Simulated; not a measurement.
# CeO2 (Fm-3m): the volume at zero pressure

Where does the pressure of CeO2 (Fm-3m) vanish?

Computed with an electronic-structure code (DFT PBE, scalar-relativistic, plane waves, PAW, unless a step's input says otherwise).

**Measured values to compare with.**

From “Structure and Surface Relaxation of CeO2 Nanoparticles Unveiled by Combining Real and Reciprocal Space Total Scattering Analysis”, 2022, pmc:9565251, for a powder of CeO2 at 90 K: lattice constant a 5.40512 ± 0.00002 Å.

How close the calculation comes is told below.

### Step 1. The system as given

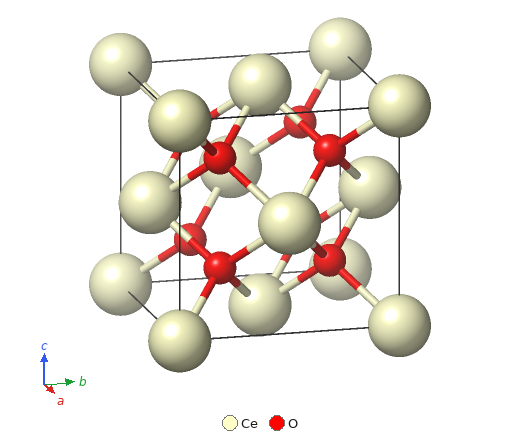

Start, viewed slightly off an axis; cerium light yellow, oxygen red. Atoms on the faces are drawn again on the opposite ones. The cell drawn here is the conventional one.

Structure file:

```
CELL_PARAMETERS angstrom
0.00000 2.70365 2.70365
2.70365 0.00000 2.70365
2.70365 2.70365 0.00000
ATOMIC_POSITIONS crystal
Ce 0.00000 0.00000 0.00000
O 0.25000 0.25000 0.25000
O 0.75000 0.75000 0.75000
```

### Step 2. First run, at the start cell

input.yaml

```yaml
crystal:
  lattice:
    - [0.0, 2.70365, 2.70365]
    - [2.70365, 0.0, 2.70365]
    - [2.70365, 2.70365, 0.0]
  atoms:
    - { symbol: Ce, position: [0.0, 0.0, 0.0] }
    - { symbol: O, position: [0.25, 0.25, 0.25] }
    - { symbol: O, position: [0.75, 0.75, 0.75] }
basis:
  ecutwfc: 420
  ecutrho_ratio: 4
kpoints:
  mp_grid: { grid: [12, 12, 12] }
hamiltonian:
  xc: pbe
scf:
  occupations: { method: gaussian, width: 0.05 }
output:
  forces: true
  stress: true
  eigenvalues: true
```

Started as:

```
dft run input.yaml --threads 2 --pin off --max-ram 5120MiB --backend cpu --events-out ev --progress --plain --runs-dir out
```

Log (excerpt; [...] marks lines left out):

```text
Warning: RAYON_NUM_THREADS=2 ignored (pool sized by the plan → 2); use --threads N
band count auto-derived: 22 (N_el = 24.0; filled up to band 12; 16 by the electrons, moments and atoms)
[...]
Pseudopotentials: kind: paw
Pseudopotential: Ce, paw, valence charge 12, recommended cutoff 420 eV (normal), Ce.paw
Pseudopotential: O, paw, valence charge 6, recommended cutoff 420 eV (normal), O.paw
Functional definition: PBE
[...]
Crystal: 3 atoms, lattice volume = 39.526 Å³
Basis set: ecut = 420 eV, 749 PW (Γ), exchange–correlation on 54×54×54 points (8 copies of the dense FFT grid, shifted against one another)
Bands: 22, of which v1, the nominal top of the filled ones, is band 12 counted from 1 (11 counted from 0)
Symmetry: 48 space group operations
Space group: Fm-3m (ITA 225), of the structure as read, at distance tolerance 3.4e-5 Å
k-points: 72 of 1728
[...]
SCF iter   1: F=—  HF=-7715.800484 eV  |F-HF|=—  |Δ(HF+E_count)|=         —  Δρ=4.36e-3  dr2=4.45e-3  ethr=1.77e-3  ⟨swp⟩=5.9  Hψ=7926  notcnv=0
[...]
SCF iter   7: F=-7715.803740 eV  HF=-7715.803740 eV  |F-HF|=5.42e-10  |Δ(HF+E_count)|=   4.89e-7  Δρ=7.30e-6  dr2=2.27e-8  ethr=4.17e-10  ⟨swp⟩=9.1  Hψ=7692  notcnv=0
[...]
SCF converged after 7 iterations
Free energy (F): -7715.803740 eV
[...]
E sigma→0 (E₀):  -7715.803740 eV
Fermi energy:    12.236442 eV
[...]
--- Forces (eV/Å), atoms counted from 1 ---
  atom   1  Ce    -0.00000000     0.00000000    -0.00000000
  atom   2  O      0.00000000    -0.00000000     0.00000000
  atom   3  O      0.00000000     0.00000000     0.00000000
[...]
--- Stress (GPa, compression-positive) ---
        5.866129       0.000000      -0.000000
        0.000000       5.866129      -0.000000
       -0.000000      -0.000000       5.866129
  P = ⅓ Tr σ = 5.8661 GPa (58.661 kbar)
--- Band table (eV; the first three rows and the last of 72) ---
  k-point 0: bands = ["-21.1729", "-5.0973", "-4.1549", "-3.3834", "-3.3834", "-3.3834", "7.3435", "7.3435", "7.3435", "10.6193", "10.6193", "10.6193", "13.5626", "13.5626", "13.5626", "13.8153", "14.2221", "14.2221", "14.2221", "17.3217", "17.3217", "18.2658"]
[...]
```

Wall time 2.3 s (2 threads of AMD EPYC 7R32 (Zen 2), shared host); peak memory 0.5 GiB.

Read off: volume 13.175 Å³/atom, pressure 5.87 GPa, mesh gap 1.99 eV.

### Step 3. Volume adjusted, run 2

input.yaml, as its differences from that of step 2:

```diff
@@ -2,5 +2,5 @@
   lattice:
-    - [0.0, 2.70365, 2.70365]
-    - [2.70365, 0.0, 2.70365]
-    - [2.70365, 2.70365, 0.0]
+    - [0.0, 2.7384446464, 2.7384446464]
+    - [2.7384446464, 0.0, 2.7384446464]
+    - [2.7384446464, 2.7384446464, 0.0]
   atoms:
```

Started as:

```
dft run input.yaml --threads 2 --pin off --max-ram 5120MiB --backend cpu --events-out ev --progress --plain --runs-dir out
```

Log (excerpt; [...] marks lines left out):

```text
Warning: RAYON_NUM_THREADS=2 ignored (pool sized by the plan → 2); use --threads N
band count auto-derived: 22 (N_el = 24.0; filled up to band 12; 16 by the electrons, moments and atoms)
[...]
[... 4 set-up lines as earlier in the session ...]
[...]
Crystal: 3 atoms, lattice volume = 41.072 Å³
Basis set: ecut = 420 eV, 821 PW (Γ), exchange–correlation on 54×54×54 points (8 copies of the dense FFT grid, shifted against one another)
Bands: 22, of which v1, the nominal top of the filled ones, is band 12 counted from 1 (11 counted from 0)
[... 1 set-up line as earlier in the session ...]
Space group: Fm-3m (ITA 225), of the structure as read, at distance tolerance 3.5e-5 Å
k-points: 72 of 1728
[...]
SCF iter   1: F=—  HF=-7715.821505 eV  |F-HF|=—  |Δ(HF+E_count)|=         —  Δρ=4.62e-3  dr2=6.08e-3  ethr=1.77e-3  ⟨swp⟩=5.9  Hψ=7746  notcnv=0
[...]
SCF iter   7: F=-7715.825173 eV  HF=-7715.825173 eV  |F-HF|=1.52e-8  |Δ(HF+E_count)|=   2.95e-7  Δρ=8.47e-6  dr2=2.77e-8  ethr=4.17e-10  ⟨swp⟩=9.0  Hψ=7693  notcnv=0
[...]
SCF converged after 7 iterations
Free energy (F): -7715.825173 eV
[...]
E sigma→0 (E₀):  -7715.825173 eV
Fermi energy:    11.557231 eV
[...]
--- Forces (eV/Å), atoms counted from 1 ---
  atom   1  Ce    -0.00000000     0.00000000     0.00000000
  atom   2  O      0.00000000     0.00000000     0.00000000
  atom   3  O      0.00000000    -0.00000000     0.00000000
[...]
--- Stress (GPa, compression-positive) ---
       -1.185187      -0.000000      -0.000000
        0.000000      -1.185187      -0.000000
        0.000000      -0.000000      -1.185187
  P = ⅓ Tr σ = -1.1852 GPa (-11.852 kbar)
--- Band table (eV; the first three rows and the last of 72) ---
[... band rows left out ...]
[...]
```

It took 4.8 s on 2 threads of AMD EPYC 7R32 (Zen 2), shared host; peak memory 0.49 GiB.

Result: volume 13.691 Å³/atom, pressure -1.19 GPa, gap on the mesh 1.88 eV.

### Step 4. Volume adjusted, run 3

input.yaml, as its differences from that of step 3:

```diff
@@ -2,5 +2,5 @@
   lattice:
-    - [0.0, 2.7384446464, 2.7384446464]
-    - [2.7384446464, 0.0, 2.7384446464]
-    - [2.7384446464, 2.7384446464, 0.0]
+    - [0.0, 2.7321272437, 2.7321272437]
+    - [2.7321272437, 0.0, 2.7321272437]
+    - [2.7321272437, 2.7321272437, 0.0]
   atoms:
```

Started as:

```
dft run input.yaml --threads 2 --pin off --max-ram 5120MiB --backend cpu --events-out ev --progress --plain --runs-dir out
```

Log (excerpt; [...] marks lines left out):

```text
Warning: RAYON_NUM_THREADS=2 ignored (pool sized by the plan → 2); use --threads N
band count auto-derived: 22 (N_el = 24.0; filled up to band 12; 16 by the electrons, moments and atoms)
[...]
[... 4 set-up lines as earlier in the session ...]
[...]
Crystal: 3 atoms, lattice volume = 40.788 Å³
Basis set: ecut = 420 eV, 821 PW (Γ), exchange–correlation on 54×54×54 points (8 copies of the dense FFT grid, shifted against one another)
Bands: 22, of which v1, the nominal top of the filled ones, is band 12 counted from 1 (11 counted from 0)
[... 2 set-up lines as earlier in the session ...]
k-points: 72 of 1728
[...]
SCF iter   1: F=—  HF=-7715.822440 eV  |F-HF|=—  |Δ(HF+E_count)|=         —  Δρ=4.55e-3  dr2=5.63e-3  ethr=1.77e-3  ⟨swp⟩=5.9  Hψ=7753  notcnv=0
[...]
SCF iter   7: F=-7715.826114 eV  HF=-7715.826114 eV  |F-HF|=4.72e-9  |Δ(HF+E_count)|=   4.56e-7  Δρ=7.42e-6  dr2=1.76e-8  ethr=4.17e-10  ⟨swp⟩=9.1  Hψ=7664  notcnv=0
[...]
SCF converged after 7 iterations
Free energy (F): -7715.826114 eV
[...]
E sigma→0 (E₀):  -7715.826114 eV
Fermi energy:    11.677960 eV
[...]
--- Forces (eV/Å), atoms counted from 1 ---
  atom   1  Ce    -0.00000000     0.00000000     0.00000000
  atom   2  O      0.00000000    -0.00000000     0.00000000
  atom   3  O     -0.00000000     0.00000000    -0.00000000
[...]
--- Stress (GPa, compression-positive) ---
        0.000455      -0.000000       0.000000
        0.000000       0.000455       0.000000
        0.000000      -0.000000       0.000455
  P = ⅓ Tr σ = 0.0005 GPa (0.005 kbar)
--- Band table (eV; the first three rows and the last of 72) ---
[... band rows left out ...]
[...]
```

Run time: 2.6 s. Hardware: 2 threads of AMD EPYC 7R32 (Zen 2), shared host; peak memory 0.5 GiB.

Result: volume 13.596 Å³/atom, pressure 0.00 GPa, gap on the mesh 1.90 eV.

### Step 5. The runs together

```
run  functional  volume (Å³/atom)  pressure (GPa)  energy from the first of its functional (meV/atom)    k mesh
  1         PBE            13.175            5.87                                                 0.0  12×12×12
  2         PBE            13.691           -1.19                                                -7.1  12×12×12
  3         PBE            13.596            0.00                                                -7.5  12×12×12
```

### Step 6. Outcome

| quantity | value |
| --- | --- |
| volume | 13.596 Å³/atom |
| pressure | 0.00 GPa |
| conventional cell | a = 5.464 Å, b = 5.464 Å, c = 5.464 Å, α = 90.00°, β = 90.00°, γ = 90.00° |
| gap on the mesh | 1.90 eV |

The volume went from 13.18 to 13.60 Å³/atom (+3.2 %), where 0.00 GPa is left. A measured lattice constant a of CeO2 is 5.40512 Å (90 K; powder; “Structure and Surface Relaxation of CeO2 Nanoparticles Unveiled by Combining Real and Reciprocal Space Total Scattering Analysis”, 2022, pmc:9565251); the calculated 5.464 Å misses it by +1.1 %. 2 values of this kind are on record in papers (5.40512 to 5.411 Å); this one was drawn at random among those near their median, those with a stated uncertainty first. The calculation has no thermal expansion or zero-point motion. No U acts on the 4f shell, so its levels can lie too near the Fermi level. Spin–orbit coupling is left out, though the cell holds Ce; it splits the 4f levels.

The gaps are Kohn-Sham values of a semilocal functional, not quasiparticle or optical gaps. Such gaps usually fall short of the measured ones.
